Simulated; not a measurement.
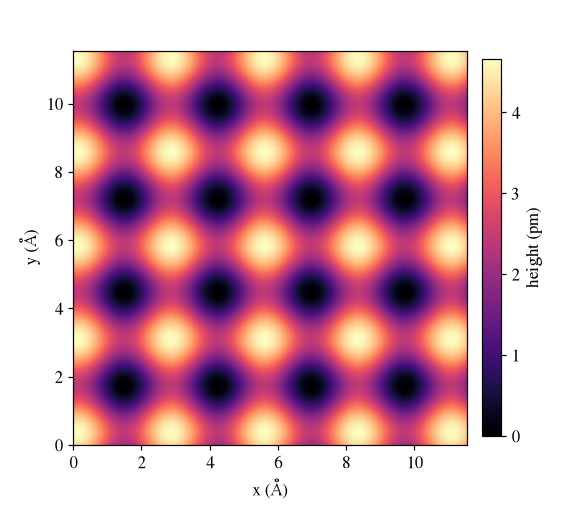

Simulated STM image (constant-current image at a set point of 5.9 × 10⁻⁶ e/Å³, sample bias +0.25 V).

Tersoff–Hamann simulation (s-wave tip); biases are sample biases. Bias windows are sharp sums over the levels of the k mesh.

Read the surface lattice from the image: type, spacings and angle.

Answer. The pattern repeats on a square lattice with shortest vectors of 2.8 Å at 90°, a cell of 7.6 Å².

The surface:

Os(100) (Fm-3m bulk, 6 atomic planes (those closer than 0.6 Å count as one), 9 Å). The brightest spots lie over the top Os atoms; the darkest points are over the sites above the Os atoms 1.7 Å below the top plane. So weak a contrast (5 pm) depends on the k-mesh and on the tip.

Level of theory: DFT LDA, scalar-relativistic, plane waves, PAW. Cutoff 420 eV, 18 × 18 k-points, Gaussian smearing 0.1 eV, dipole correction. The slab is a cut without reconstruction beyond its cell, at the source's lattice constants, with its lower half held fixed and the rest relaxed. This isn't the element's usual hcp form. No spin polarisation. Spin–orbit coupling is left out; with Os it can shift levels and gaps. The run couldn't confirm all of its levels under its output density. The run warns that the functional's potential is rough in the thin density of the vacuum, where the tip is; weak contrasts and barriers may feel it. On this mesh the free atoms still feel up to 0.09 eV/Å.

Of two timed runs behind this (inputs of 6 atoms), the shorter took 1.8 min of wall time and the longer 3.7 min, on one thread of Arm Neoverse N1. For example: LDA relaxation, 1.8 min. Launch command: `dft run input.yaml --threads 1 --pin off --max-ram 2211MiB --backend cpu --events-out ev --progress --plain --runs-dir out`. The hosts were shared, and the program was a development build.
